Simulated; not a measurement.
# CH5BS2: molecular dynamics (part 1 of 2)

CH5BS2, SMILES BSCS, computed with RKS revPBE/6-31G*.

The geometry comes from this level: PBE0-D4/def2-TZVP. Figures and captions count atoms from 1; the log counts them from 0 in places.

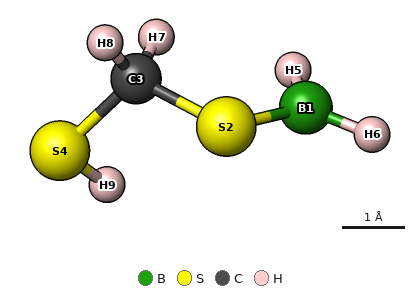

**Figure 1.** The input geometry (ball-and-stick view, seen at a tilt; atoms are numbered from 1 in the order of the input). Bond lengths as drawn: B–H 1.19 Å, B–S 1.75 Å, C–H 1.09 Å, C–S 1.80 to 1.82 Å and H–S 1.34 Å.

Input file:
```yaml
crystal:
  periodic: [false, false, false]
  atoms:
    - {symbol: B, position_ang: [-1.217022, 1.178607, 0.524680]}
    - {symbol: S, position_ang: [0.303638, 0.542676, 1.116034]}
    - {symbol: C, position_ang: [0.585807, -0.947118, 0.116599]}
    - {symbol: S, position_ang: [1.934403, -0.804398, -1.065583]}
    - {symbol: H, position_ang: [-1.814490, 0.626142, -0.349142]}
    - {symbol: H, position_ang: [-1.603909, 2.180466, 1.041419]}
    - {symbol: H, position_ang: [-0.347002, -1.221770, -0.372296]}
    - {symbol: H, position_ang: [0.878111, -1.750644, 0.793341]}
    - {symbol: H, position_ang: [1.369062, 0.149738, -1.822254]}
basis:
  gaussian: {orbitals: "6-31G*"}
hamiltonian: {xc: {name: revPBE}}
md: {timestep: 2 fs, n_steps: 20, ensemble: nvt_langevin, temperature: 1500, initial_velocities: maxwell_boltzmann, friction: 0.01, seed: 973}
```

Run on 2 threads of Arm Neoverse V2, 23 GiB of memory available, shared host.

Launch command:
```bash
dft run in.yaml --threads 2 --pin off --events-out ev --progress --plain --max-ram 4352MiB
```

Output:
```
Functional definition: revPBE
  name "revPBE"
  cite "Zhang & Yang, Phys. Rev. Lett. 80, 890 (1998) doi:10.1103/PhysRevLett.80.890"
  cite "Perdew, Burke & Ernzerhof, Phys. Rev. Lett. 77, 3865 (1996) doi:10.1103/PhysRevLett.77.3865"
  parameter kappa = 1.245
  parameter beta = 0.06672455060314922
  exchange = pbe_x(kappa = kappa, mu = beta*pi^2/3)
  correlation = pbe_c(beta = beta)
956 factors; their error is unknown
mean field evaluation 1: about -23456.7706 eV, gradient 3.6e1 eV
mean field evaluation 2: about -23452.6805 eV, gradient 5.2e1 eV
mean field evaluation 4: about -23460.2090 eV, gradient 2.3e0 eV
mean field evaluation 8: about -23460.1540 eV, gradient 2.8e-1 eV
mean field evaluation 16: about -23460.1541 eV, gradient 1.3e-5 eV
mean field -23460.15412169 eV, -862.1447621085 hartree, gradient 1.3e-5 eV, S^2 0.000000; 0 other end points of the search recorded, 0 dependent functions left out
the calculation of the forces begins
reference -23460.15415945 eV, -862.1447634962 hartree; 24, 24 occupied and 54, 54 virtual orbitals, 956 factors
md step     0: t =     0.00 fs  T =  1333.3 K  F+E_penalty+E_count = -23460.15412169 eV  E_kin = 1.551120 eV  (28 SCF iters)
these checks for a lower state are left out or cut short: starts, cluster_reference, orbital_swaps, neighbouring_geometries, increment
956 factors; their error is unknown
mean field -23460.01381741 eV, -862.1396060214 hartree, gradient 1.6e-5 eV, S^2 0.000000; 0 other end points of the search recorded, 0 dependent functions left out
[... from here on the field's lines of each further geometry are left out, up to the last ...]
md step     1: t =     2.00 fs  T =  1150.1 K  F+E_penalty+E_count = -23460.01381741 eV  E_kin = 1.337929 eV  (29 SCF iters)
md step     2: t =     4.00 fs  T =   948.7 K  F+E_penalty+E_count = -23459.74118276 eV  E_kin = 1.103708 eV  (29 SCF iters)
md step     3: t =     6.00 fs  T =   727.6 K  F+E_penalty+E_count = -23459.45939834 eV  E_kin = 0.846491 eV  (30 SCF iters)
md step     4: t =     8.00 fs  T =   648.2 K  F+E_penalty+E_count = -23459.43489518 eV  E_kin = 0.754095 eV  (29 SCF iters)
md step     5: t =    10.00 fs  T =   759.9 K  F+E_penalty+E_count = -23459.62002850 eV  E_kin = 0.883965 eV  (30 SCF iters)
md step     6: t =    12.00 fs  T =  1185.6 K  F+E_penalty+E_count = -23459.84223587 eV  E_kin = 1.379222 eV  (30 SCF iters)
md step     7: t =    14.00 fs  T =  1133.6 K  F+E_penalty+E_count = -23459.83165429 eV  E_kin = 1.318787 eV  (29 SCF iters)
md step     8: t =    16.00 fs  T =   978.2 K  F+E_penalty+E_count = -23459.59302298 eV  E_kin = 1.138031 eV  (30 SCF iters)
md step     9: t =    18.00 fs  T =   720.4 K  F+E_penalty+E_count = -23459.33932393 eV  E_kin = 0.838097 eV  (30 SCF iters)
md step    10: t =    20.00 fs  T =   719.8 K  F+E_penalty+E_count = -23459.27752024 eV  E_kin = 0.837422 eV  (29 SCF iters)
md step    11: t =    22.00 fs  T =   763.4 K  F+E_penalty+E_count = -23459.15224619 eV  E_kin = 0.888076 eV  (29 SCF iters)
md step    12: t =    24.00 fs  T =   823.1 K  F+E_penalty+E_count = -23459.30320225 eV  E_kin = 0.957523 eV  (29 SCF iters)
md step    13: t =    26.00 fs  T =   874.8 K  F+E_penalty+E_count = -23459.27603034 eV  E_kin = 1.017696 eV  (28 SCF iters)
md step    14: t =    28.00 fs  T =   957.3 K  F+E_penalty+E_count = -23459.25852790 eV  E_kin = 1.113677 eV  (29 SCF iters)
md step    15: t =    30.00 fs  T =   984.2 K  F+E_penalty+E_count = -23459.35635111 eV  E_kin = 1.144974 eV  (28 SCF iters)
md step    16: t =    32.00 fs  T =   784.1 K  F+E_penalty+E_count = -23459.26165385 eV  E_kin = 0.912172 eV  (28 SCF iters)
md step    17: t =    34.00 fs  T =   818.1 K  F+E_penalty+E_count = -23459.27828131 eV  E_kin = 0.951697 eV  (29 SCF iters)
md step    18: t =    36.00 fs  T =  1107.9 K  F+E_penalty+E_count = -23459.46779228 eV  E_kin = 1.288900 eV  (29 SCF iters)
md step    19: t =    38.00 fs  T =  1084.2 K  F+E_penalty+E_count = -23459.34293346 eV  E_kin = 1.261284 eV  (28 SCF iters)
the calculation of the forces begins
reference -23459.45590215 eV, -862.1191030136 hartree; 24, 24 occupied and 54, 54 virtual orbitals, 956 factors
956 factors; their error is unknown
mean field evaluation 192: about -23459.4559 eV, gradient 2.2e-4 eV
mean field -23459.45586442 eV, -862.1191016272 hartree, gradient 2.0e-5 eV, S^2 0.000000; 1 other end points of the search recorded, 0 dependent functions left out
the calculation of the forces begins
reference -23459.45590215 eV, -862.1191030136 hartree; 24, 24 occupied and 54, 54 virtual orbitals, 956 factors
md step    20: t =    40.00 fs  T =  1106.4 K  F+E_penalty+E_count = -23459.45586442 eV  E_kin = 1.287146 eV  (28 SCF iters)
```

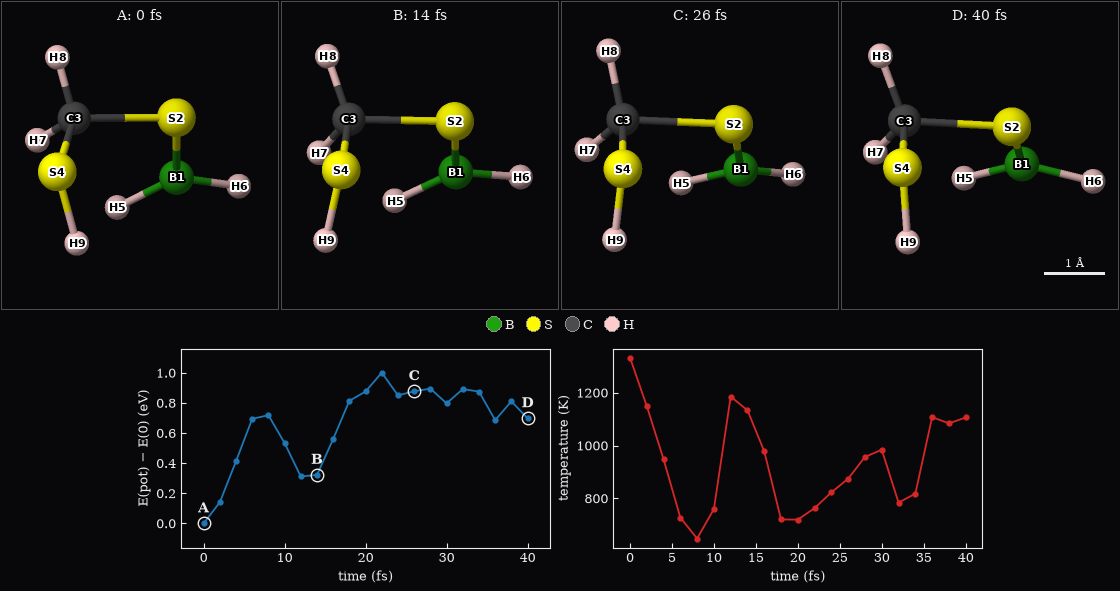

**Figure 2.** Frames of the molecular dynamics (ball-and-stick, seen at a tilt) above the curves, on which the letters mark them. The trajectory kept here has 21 frames over 40 fs. The temperature starts at 1333 K, ranges from 648 to 1333 K and averages 911 K over the second half. The potential energy ends 0.698 eV above its first value. After an unweighted best fit of the last frame on the first, the root-mean-square displacement is 0.28 Å, and H5 has moved furthest (0.53 Å).

```
Total energy: -23459.45590215 eV, -862.1191030136 hartree
Atom 0 at    -1.299431     1.123925     1.086317 Å, force     2.297531     0.360429     0.421870 eV/Å
Atom 1 at     0.412306     0.414620     1.144441 Å, force    -2.101187     0.117136     0.628592 eV/Å
Atom 2 at     0.435021    -0.889590    -0.159306 Å, force     1.709230    -1.193599     1.101457 eV/Å
Atom 3 at     2.056528    -0.447641    -0.941679 Å, force     0.598751    -1.617851    -0.432445 eV/Å
Atom 4 at    -2.100069     0.697025     0.296517 Å, force    -0.230025     0.167028     0.238668 eV/Å
Atom 5 at    -1.191789     2.149069     1.777926 Å, force    -0.895276    -0.588743    -0.407742 eV/Å
Atom 6 at    -0.472082    -0.764023    -0.762703 Å, force     0.136757    -0.541435    -0.289237 eV/Å
Atom 7 at     0.675684    -1.998947     0.243839 Å, force    -1.043423     2.300482    -0.706581 eV/Å
Atom 8 at     1.659212     0.574800    -1.668444 Å, force    -0.472358     0.996553    -0.554582 eV/Å
Dipole moment:    -0.249026    -0.120612    -0.219720 e Å
```

Trajectory as extended XYZ (Å, eV, eV/Å), 21 frames, from step=0 to step=20:
```
9
Properties=species:S:1:pos:R:3:forces:R:3 step=0 time_fs=0.0 energy=-23460.15412 temperature=1333.3
B    -1.2170    1.1786    0.5247   -0.3309   0.1634  -0.0861
S     0.3036    0.5427    1.1160    0.3477   0.4336   0.7141
C     0.5858   -0.9471    0.1166   -0.0841  -0.2351  -0.0234
S     1.9344   -0.8044   -1.0656    0.7950  -0.3344  -0.2993
H    -1.8145    0.6261   -0.3491   -0.1688  -0.1022  -0.1991
H    -1.6039    2.1805    1.0414   -0.1063   0.2335   0.1000
H    -0.3470   -1.2218   -0.3723   -0.3540  -0.1627  -0.1616
H     0.8781   -1.7506    0.7933    0.0760  -0.3127   0.2211
H     1.3691    0.1497   -1.8223   -0.1746   0.3166  -0.2658
9
Properties=species:S:1:pos:R:3:forces:R:3 step=1 time_fs=2.0 energy=-23460.01382 temperature=1150.1
B    -1.2269    1.1723    0.5451    0.3893   0.6299   0.5405
S     0.3199    0.5319    1.1109   -0.1252   0.3058   0.7767
C     0.5535   -0.9318    0.1055    0.4924  -0.7072  -0.8303
S     1.9291   -0.7949   -1.0590    1.0077  -0.3281  -0.2848
H    -1.7996    0.6597   -0.3582   -0.4020  -0.0843  -0.2176
H    -1.4938    2.1856    1.1506   -0.3507  -0.1020  -0.2875
H    -0.3285   -1.1831   -0.4750   -0.6339  -0.0369   0.0377
H     0.8579   -1.8199    0.6487   -0.1843  -0.2854   0.8788
H     1.3087    0.0811   -1.8417   -0.1934   0.6081  -0.6135
9
Properties=species:S:1:pos:R:3:forces:R:3 step=2 time_fs=4.0 energy=-23459.74118 temperature=948.7
B    -1.2404    1.1701    0.5660    0.8961   0.8237   0.7979
S     0.3343    0.5220    1.1052   -0.6218   0.2330   0.8268
C     0.5224   -0.9212    0.0929    0.6083  -1.8171  -1.5486
S     1.9267   -0.7848   -1.0502    0.7155   0.3079  -0.9200
H    -1.7893    0.6774   -0.3816   -0.3695   0.1558   0.1615
H    -1.4057    2.1853    1.2513   -0.6082  -0.4420  -0.7188
H    -0.3356   -1.1495   -0.5666   -0.2487   0.1879   0.5898
H     0.8469   -1.8878    0.5202   -0.6451   0.3272   1.1143
H     1.2468    0.0325   -1.8875    0.2734   0.2234  -0.3030
9
Properties=species:S:1:pos:R:3:forces:R:3 step=3 time_fs=6.0 energy=-23459.45940 temperature=727.6
B    -1.2536    1.1709    0.5902    1.3788   0.6574   0.7461
S     0.3472    0.5128    1.1018   -1.0476   0.2124   0.8659
C     0.4933   -0.9148    0.0779    0.7274  -2.5453  -1.9562
S     1.9272   -0.7718   -1.0389    0.2402   0.8422  -1.6693
H    -1.7756    0.6908   -0.3961   -0.3500   0.3278   0.4832
H    -1.3478    2.1702    1.3184   -0.8588  -0.4017  -0.8416
H    -0.3533   -1.1117   -0.6244   -0.0446   0.3006   0.8406
H     0.8074   -1.9388    0.4270   -0.8732   0.8591   1.2412
H     1.2029   -0.0038   -1.9502    0.8277  -0.2525   0.2900
9
Properties=species:S:1:pos:R:3:forces:R:3 step=4 time_fs=8.0 energy=-23459.43489 temperature=648.2
B    -1.2582    1.1744    0.6149    1.8621   0.1807   0.6716
S     0.3564    0.5042    1.1021   -1.2361   0.1181   0.8441
C     0.4687   -0.9176    0.0587    0.9621  -2.1035  -1.7126
S     1.9320   -0.7552   -1.0268    0.0169   0.7539  -1.8635
H    -1.7515    0.6983   -0.3734   -0.5665   0.2721   0.2858
H    -1.3200    2.1355    1.3479   -1.0412   0.1565  -0.5165
H    -0.3711   -1.0687   -0.6380   -0.3318   0.2698   0.4294
H     0.7188   -1.9562    0.3916   -0.6162   0.7309   1.2700
H     1.2033   -0.0390   -1.9997    0.9506  -0.3783   0.5917
9
Properties=species:S:1:pos:R:3:forces:R:3 step=5 time_fs=10.0 energy=-23459.62003 temperature=759.9
B    -1.2476    1.1760    0.6365    1.9133  -0.3787   0.3729
S     0.3635    0.4941    1.1033   -1.1986   0.0373   0.8006
C     0.4519   -0.9301    0.0360    0.8331  -0.7582  -1.4145
S     1.9394   -0.7367   -1.0179    0.1498   0.1465  -1.4061
H    -1.7431    0.7029   -0.3371   -0.6899   0.1602   0.0264
H    -1.3375    2.1059    1.3485   -1.0367   0.8116   0.0122
H    -0.4038   -1.0238   -0.6330   -0.4419   0.1996  -0.0088
H     0.6059   -1.9415    0.4106   -0.1188  -0.0484   1.2076
H     1.2473   -0.0789   -2.0259    0.5898  -0.1698   0.4097
9
Properties=species:S:1:pos:R:3:forces:R:3 step=6 time_fs=12.0 energy=-23459.84224 temperature=1185.6
B    -1.2280    1.1731    0.6582    1.3427  -0.4108   0.1142
S     0.3714    0.4833    1.1024   -1.0901   0.1013   0.7564
C     0.4402   -0.9498    0.0119    0.0940   0.1240  -1.2517
S     1.9480   -0.7133   -1.0137    0.6239  -0.8599  -0.2571
H    -1.7700    0.7117   -0.3017   -0.5003   0.1053   0.0521
H    -1.4173    2.1010    1.3446   -0.7575   0.7981   0.1696
H    -0.4551   -0.9829   -0.6377    0.1683   0.0853   0.1045
H     0.4842   -1.9240    0.4881    0.2935  -0.2576   0.6558
H     1.3180   -0.1074   -2.0290   -0.1746   0.3144  -0.3437
```

Timing: the run behind this (9 atoms in its input) took 24 s of wall time on 2 threads of Arm Neoverse V2. The machine was shared, so the time is rough. The program was a development build.
